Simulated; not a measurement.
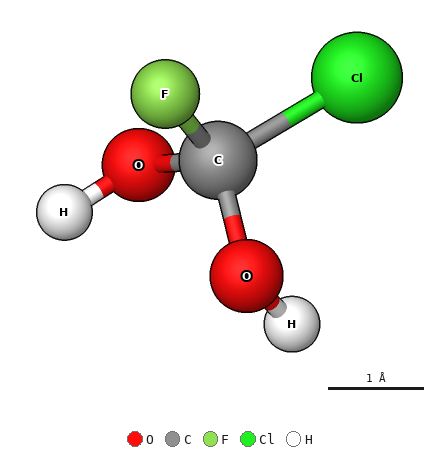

**Figure 1.** The starting structure (ball-and-stick view, seen at a tilt). Bond lengths as drawn: C–Cl 1.79 Å, C–F 1.34 Å, C–O 1.36 Å and H–O 0.96 to 0.97 Å.

**Molecular dynamics of CH2ClFO2 (part 1 of 2)**

- system: CH2ClFO2, SMILES OC(O)(F)Cl
- method: RKS PBE-d4/6-31G*

The geometry comes from this level: PBE0-D4/def2-TZVP. Figures and captions count atoms from 1; the log counts them from 0 in places.

**What the program printed**
```
Functional definition: PBE
  name "PBE"
  cite "Perdew, Burke & Ernzerhof, Phys. Rev. Lett. 77, 3865 (1996) doi:10.1103/PhysRevLett.77.3865"
  parent pbe
  parameter kappa = 0.804
  parameter beta = 0.06672455060314922
  exchange = pbe_x(kappa = kappa, mu = beta*pi^2/3)
  correlation = pbe_c(beta = beta)
880 factors; their error is unknown
mean field evaluation 1: about -20383.2559 eV, gradient 6.1e1 eV
mean field evaluation 2: about -20370.5602 eV, gradient 1.1e2 eV
mean field evaluation 4: about -20389.2066 eV, gradient 3.5e0 eV
mean field evaluation 8: about -20389.2230 eV, gradient 2.8e-1 eV
mean field evaluation 16: about -20389.1731 eV, gradient 5.1e-4 eV
mean field -20389.17306845 eV, -749.2882899878 hartree, gradient 2.3e-5 eV, S^2 0.000000; 0 other end points of the search recorded, 0 dependent functions left out
the calculation of the forces begins
reference -20389.17308781 eV, -749.2882906989 hartree; 25, 25 occupied and 58, 58 virtual orbitals, 880 factors
md step     0: t =     0.00 fs  T =   857.1 K  F+E_penalty+E_count = -20389.30369888 eV  E_kin = 0.775560 eV  (28 SCF iters)
these checks for a lower state are left out or cut short: starts, cluster_reference, orbital_swaps, neighbouring_geometries, increment
880 factors; their error is unknown
mean field -20389.16024574 eV, -749.2878187619 hartree, gradient 1.1e-5 eV, S^2 0.000000; 0 other end points of the search recorded, 0 dependent functions left out
the calculation of the forces begins
reference -20389.16026527 eV, -749.2878194795 hartree; 25, 25 occupied and 58, 58 virtual orbitals, 880 factors
md step     1: t =     1.00 fs  T =   887.5 K  F+E_penalty+E_count = -20389.29090421 eV  E_kin = 0.802986 eV  (29 SCF iters, 3 dispersion substeps)
[... from here on the SCF iterations and repeated set-up lines of each step are left out, up to the last step ...]
md step     2: t =     2.00 fs  T =   798.1 K  F+E_penalty+E_count = -20389.21032861 eV  E_kin = 0.722113 eV  (29 SCF iters, 3 dispersion substeps)
md step     3: t =     3.00 fs  T =   654.1 K  F+E_penalty+E_count = -20389.11887102 eV  E_kin = 0.591832 eV  (30 SCF iters, 3 dispersion substeps)
md step     4: t =     4.00 fs  T =   651.1 K  F+E_penalty+E_count = -20389.04928715 eV  E_kin = 0.589157 eV  (31 SCF iters, 3 dispersion substeps)
md step     5: t =     5.00 fs  T =   561.7 K  F+E_penalty+E_count = -20388.99366447 eV  E_kin = 0.508215 eV  (30 SCF iters, 3 dispersion substeps)
md step     6: t =     6.00 fs  T =   494.8 K  F+E_penalty+E_count = -20388.93182688 eV  E_kin = 0.447749 eV  (30 SCF iters, 3 dispersion substeps)
md step     7: t =     7.00 fs  T =   470.1 K  F+E_penalty+E_count = -20388.87893516 eV  E_kin = 0.425354 eV  (29 SCF iters, 3 dispersion substeps)
md step     8: t =     8.00 fs  T =   435.7 K  F+E_penalty+E_count = -20388.89519271 eV  E_kin = 0.394252 eV  (29 SCF iters, 3 dispersion substeps)
md step     9: t =     9.00 fs  T =   582.1 K  F+E_penalty+E_count = -20388.98012231 eV  E_kin = 0.526670 eV  (29 SCF iters, 3 dispersion substeps)
md step    10: t =    10.00 fs  T =   705.8 K  F+E_penalty+E_count = -20389.04615533 eV  E_kin = 0.638588 eV  (29 SCF iters, 3 dispersion substeps)
md step    11: t =    11.00 fs  T =   700.9 K  F+E_penalty+E_count = -20389.06839668 eV  E_kin = 0.634225 eV  (30 SCF iters, 3 dispersion substeps)
md step    12: t =    12.00 fs  T =   724.1 K  F+E_penalty+E_count = -20389.09971591 eV  E_kin = 0.655187 eV  (30 SCF iters, 3 dispersion substeps)
md step    13: t =    13.00 fs  T =   806.2 K  F+E_penalty+E_count = -20389.16260884 eV  E_kin = 0.729509 eV  (30 SCF iters, 3 dispersion substeps)
md step    14: t =    14.00 fs  T =   837.7 K  F+E_penalty+E_count = -20389.20735240 eV  E_kin = 0.757928 eV  (31 SCF iters, 3 dispersion substeps)
md step    15: t =    15.00 fs  T =   724.8 K  F+E_penalty+E_count = -20389.19423406 eV  E_kin = 0.655775 eV  (29 SCF iters, 3 dispersion substeps)
md step    16: t =    16.00 fs  T =   726.2 K  F+E_penalty+E_count = -20389.11751960 eV  E_kin = 0.657046 eV  (30 SCF iters, 3 dispersion substeps)
md step    17: t =    17.00 fs  T =   577.2 K  F+E_penalty+E_count = -20389.04047741 eV  E_kin = 0.522299 eV  (30 SCF iters, 3 dispersion substeps)
md step    18: t =    18.00 fs  T =   460.2 K  F+E_penalty+E_count = -20388.99762990 eV  E_kin = 0.416399 eV  (28 SCF iters, 3 dispersion substeps)
md step    19: t =    19.00 fs  T =   358.1 K  F+E_penalty+E_count = -20388.94130447 eV  E_kin = 0.324019 eV  (30 SCF iters, 3 dispersion substeps)
md step    20: t =    20.00 fs  T =   291.6 K  F+E_penalty+E_count = -20388.86256963 eV  E_kin = 0.263888 eV  (30 SCF iters, 3 dispersion substeps)
md step    21: t =    21.00 fs  T =   223.6 K  F+E_penalty+E_count = -20388.80334822 eV  E_kin = 0.202314 eV  (30 SCF iters, 3 dispersion substeps)
md step    22: t =    22.00 fs  T =   212.5 K  F+E_penalty+E_count = -20388.80121236 eV  E_kin = 0.192253 eV  (30 SCF iters, 3 dispersion substeps)
md step    23: t =    23.00 fs  T =   276.5 K  F+E_penalty+E_count = -20388.85380871 eV  E_kin = 0.250161 eV  (30 SCF iters, 3 dispersion substeps)
md step    24: t =    24.00 fs  T =   374.6 K  F+E_penalty+E_count = -20388.90224652 eV  E_kin = 0.338987 eV  (30 SCF iters, 3 dispersion substeps)
md step    25: t =    25.00 fs  T =   420.7 K  F+E_penalty+E_count = -20388.91523851 eV  E_kin = 0.380677 eV  (29 SCF iters, 3 dispersion substeps)
md step    26: t =    26.00 fs  T =   513.3 K  F+E_penalty+E_count = -20388.95279981 eV  E_kin = 0.464437 eV  (30 SCF iters, 3 dispersion substeps)
md step    27: t =    27.00 fs  T =   615.9 K  F+E_penalty+E_count = -20389.04883460 eV  E_kin = 0.557240 eV  (30 SCF iters, 3 dispersion substeps)
md step    28: t =    28.00 fs  T =   758.9 K  F+E_penalty+E_count = -20389.13406966 eV  E_kin = 0.686674 eV  (30 SCF iters, 3 dispersion substeps)
md step    29: t =    29.00 fs  T =   884.2 K  F+E_penalty+E_count = -20389.15305748 eV  E_kin = 0.800041 eV  (29 SCF iters, 3 dispersion substeps)
md step    30: t =    30.00 fs  T =   793.9 K  F+E_penalty+E_count = -20389.10733069 eV  E_kin = 0.718312 eV  (30 SCF iters, 3 dispersion substeps)
md step    31: t =    31.00 fs  T =   826.4 K  F+E_penalty+E_count = -20389.07154798 eV  E_kin = 0.747717 eV  (30 SCF iters, 3 dispersion substeps)
md step    32: t =    32.00 fs  T =   900.4 K  F+E_penalty+E_count = -20389.07331647 eV  E_kin = 0.814698 eV  (30 SCF iters, 3 dispersion substeps)
md step    33: t =    33.00 fs  T =   878.4 K  F+E_penalty+E_count = -20389.05400271 eV  E_kin = 0.794833 eV  (30 SCF iters, 3 dispersion substeps)
md step    34: t =    34.00 fs  T =   752.8 K  F+E_penalty+E_count = -20388.94153613 eV  E_kin = 0.681111 eV  (29 SCF iters, 3 dispersion substeps)
md step    35: t =    35.00 fs  T =   576.1 K  F+E_penalty+E_count = -20388.75719278 eV  E_kin = 0.521234 eV  (29 SCF iters, 3 dispersion substeps)
md step    36: t =    36.00 fs  T =   394.0 K  F+E_penalty+E_count = -20388.60857143 eV  E_kin = 0.356521 eV  (28 SCF iters, 3 dispersion substeps)
md step    37: t =    37.00 fs  T =   306.2 K  F+E_penalty+E_count = -20388.56281319 eV  E_kin = 0.277051 eV  (27 SCF iters, 3 dispersion substeps)
md step    38: t =    38.00 fs  T =   345.8 K  F+E_penalty+E_count = -20388.55514520 eV  E_kin = 0.312901 eV  (28 SCF iters, 3 dispersion substeps)
md step    39: t =    39.00 fs  T =   343.9 K  F+E_penalty+E_count = -20388.55609241 eV  E_kin = 0.311178 eV  (30 SCF iters, 3 dispersion substeps)
md step    40: t =    40.00 fs  T =   463.9 K  F+E_penalty+E_count = -20388.60658493 eV  E_kin = 0.419709 eV  (30 SCF iters, 3 dispersion substeps)
md step    41: t =    41.00 fs  T =   709.2 K  F+E_penalty+E_count = -20388.72837939 eV  E_kin = 0.641730 eV  (29 SCF iters, 3 dispersion substeps)
md step    42: t =    42.00 fs  T =   849.8 K  F+E_penalty+E_count = -20388.89005851 eV  E_kin = 0.768907 eV  (29 SCF iters, 3 dispersion substeps)
md step    43: t =    43.00 fs  T =   872.1 K  F+E_penalty+E_count = -20389.02215816 eV  E_kin = 0.789116 eV  (29 SCF iters, 3 dispersion substeps)
md step    44: t =    44.00 fs  T =   964.8 K  F+E_penalty+E_count = -20389.09272844 eV  E_kin = 0.872933 eV  (30 SCF iters, 3 dispersion substeps)
md step    45: t =    45.00 fs  T =  1043.0 K  F+E_penalty+E_count = -20389.12204416 eV  E_kin = 0.943743 eV  (29 SCF iters, 3 dispersion substeps)
md step    46: t =    46.00 fs  T =   959.7 K  F+E_penalty+E_count = -20389.11362630 eV  E_kin = 0.868373 eV  (29 SCF iters, 3 dispersion substeps)
md step    47: t =    47.00 fs  T =   938.7 K  F+E_penalty+E_count = -20389.05751086 eV  E_kin = 0.849353 eV  (29 SCF iters, 3 dispersion substeps)
md step    48: t =    48.00 fs  T =   867.2 K  F+E_penalty+E_count = -20388.96160955 eV  E_kin = 0.784673 eV  (29 SCF iters, 3 dispersion substeps)
md step    49: t =    49.00 fs  T =   608.4 K  F+E_penalty+E_count = -20388.86274225 eV  E_kin = 0.550489 eV  (30 SCF iters, 3 dispersion substeps)
these checks for a lower state are left out or cut short: starts, cluster_reference, orbital_swaps, neighbouring_geometries, increment
880 factors; their error is unknown
mean field -20388.67100759 eV, -749.2698395912 hartree, gradient 7.4e-6 eV, S^2 0.000000; 0 other end points of the search recorded, 0 dependent functions left out
the calculation of the forces begins
reference -20388.67102768 eV, -749.2698403298 hartree; 25, 25 occupied and 58, 58 virtual orbitals, 880 factors
880 factors; their error is unknown
mean field evaluation 416: about -20388.7172 eV, gradient 2.9e-1 eV
mean field -20388.67100759 eV, -749.2698395912 hartree, gradient 1.1e-5 eV, S^2 0.000000; 1 other end points of the search recorded, 0 dependent functions left out
the calculation of the forces begins
reference -20388.67102768 eV, -749.2698403298 hartree; 25, 25 occupied and 58, 58 virtual orbitals, 880 factors
md step    50: t =    50.00 fs  T =   538.5 K  F+E_penalty+E_count = -20388.80082888 eV  E_kin = 0.487265 eV  (27 SCF iters, 3 dispersion substeps)
```

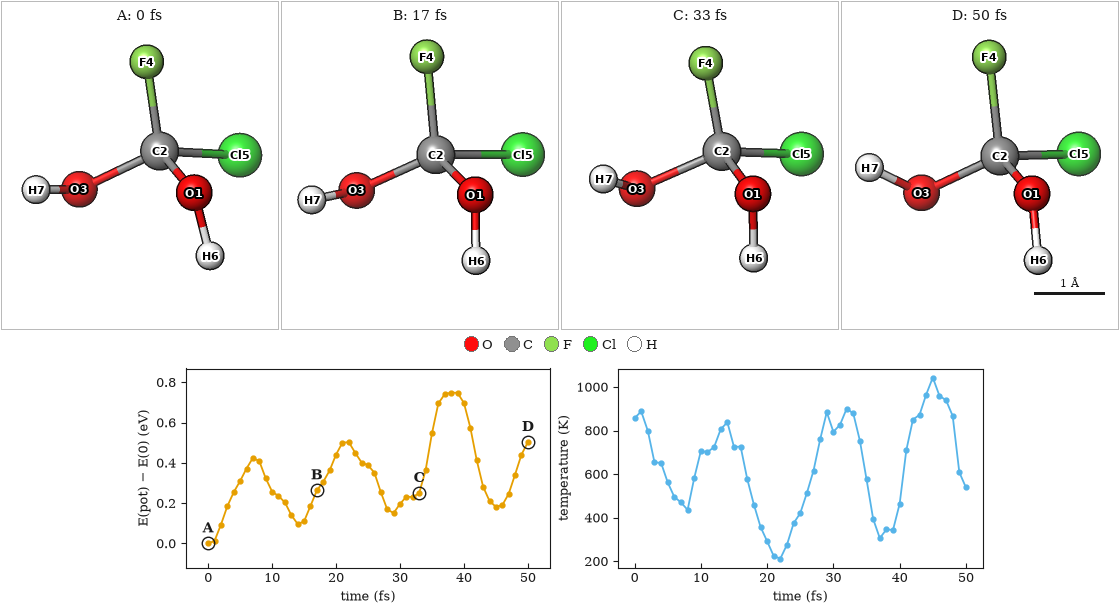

**Figure 2.** Frames of the molecular dynamics (ball-and-stick, seen at a tilt) above the curves, on which the letters mark them. The trajectory kept here has 51 frames over 50 fs. The temperature starts at 857 K, ranges from 212 to 1043 K and averages 697 K over the second half. The potential energy ends 0.503 eV above its first value. After an unweighted best fit of the last frame on the first, the root-mean-square displacement is 0.17 Å.

```
Total energy: -20388.80084898 eV, -749.2746111744 hartree
Atom 0 at    -0.962801     0.125540     0.609240 Å, force    -3.651924    -0.366741     2.057957 eV/Å
Atom 1 at    -0.080818    -0.046751    -0.310830 Å, force     0.697377    -0.857846    -3.189720 eV/Å
Atom 2 at     1.182682    -0.221332     0.102718 Å, force     1.552796    -1.796890     0.734510 eV/Å
Atom 3 at    -0.547596    -1.170322    -1.124958 Å, force     0.613864     1.132238     1.562598 eV/Å
Atom 4 at     0.030909     1.283577    -1.537343 Å, force    -0.155261     0.781213    -0.240701 eV/Å
Atom 5 at    -0.883030     0.710433     1.391937 Å, force     0.973995     0.049158    -0.694643 eV/Å
Atom 6 at     1.244680    -1.181982     0.409136 Å, force    -0.030847     1.058868    -0.230002 eV/Å
Dipole moment:     0.071809    -0.120950     0.759893 e Å
```

Timing: the run behind this (7 atoms in its input) needed 62 s of wall time on 2 threads of Arm Neoverse V1. The command was `dft run in.yaml --threads 2 --pin off --events-out ev --progress --plain --max-ram 4352MiB`. The host was shared, and the program was a development build.
